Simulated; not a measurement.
# Al₂Cu: density of states, PBEsol, RPBE and LDA

Khatyrkite (Al₂Cu) (space group I4/mcm, No. 140); a = 6.067 Å and c = 4.877 Å. The same cell was run with PBEsol, RPBE and LDA. Each set counts from its own Fermi level. Curves are smoothed (Gaussian, σ = 0.1 eV).

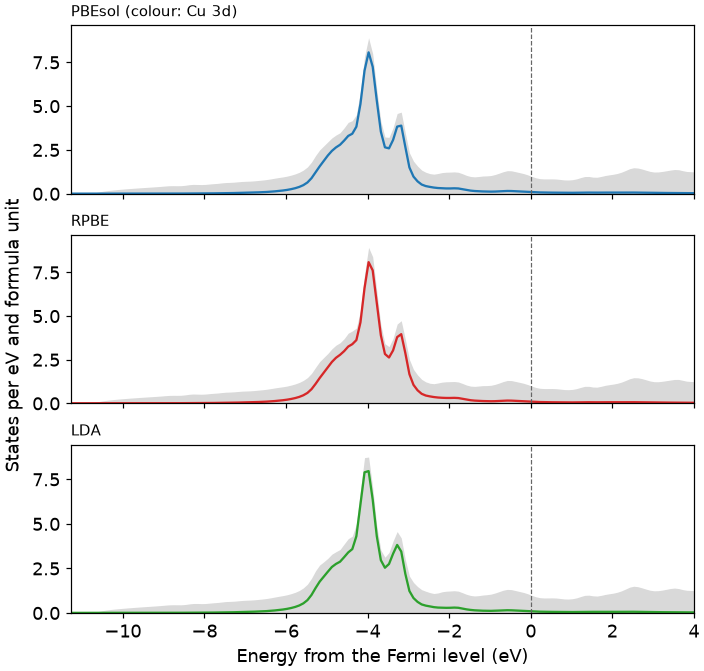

Means are taken over the group of filled bands that holds most of a shell.

| level | states at the Fermi level (per eV and formula unit) | mean energy of filled Cu 3d (eV) |
| --- | --- | --- |
| PBEsol | 1.0 | −3.96 |
| RPBE | 1.0 | −3.94 |
| LDA | 1.0 | −4.01 |

The mean energies in the table differ by less than 0.1 eV.

Unless a measurement is named, the values are calculated.

Run times and hardware (SCF, bands and DOS, Al2Cu, 6 atoms, k-mesh 10×10×10, cutoff 420 eV, dense mesh 16×16×16), all on 2 threads of AMD EPYC 7R43 (Zen 3), shared host:

| level | wall time |
| --- | --- |
| PBEsol | 45 s |
| RPBE | 46 s |
| LDA | 43 s |
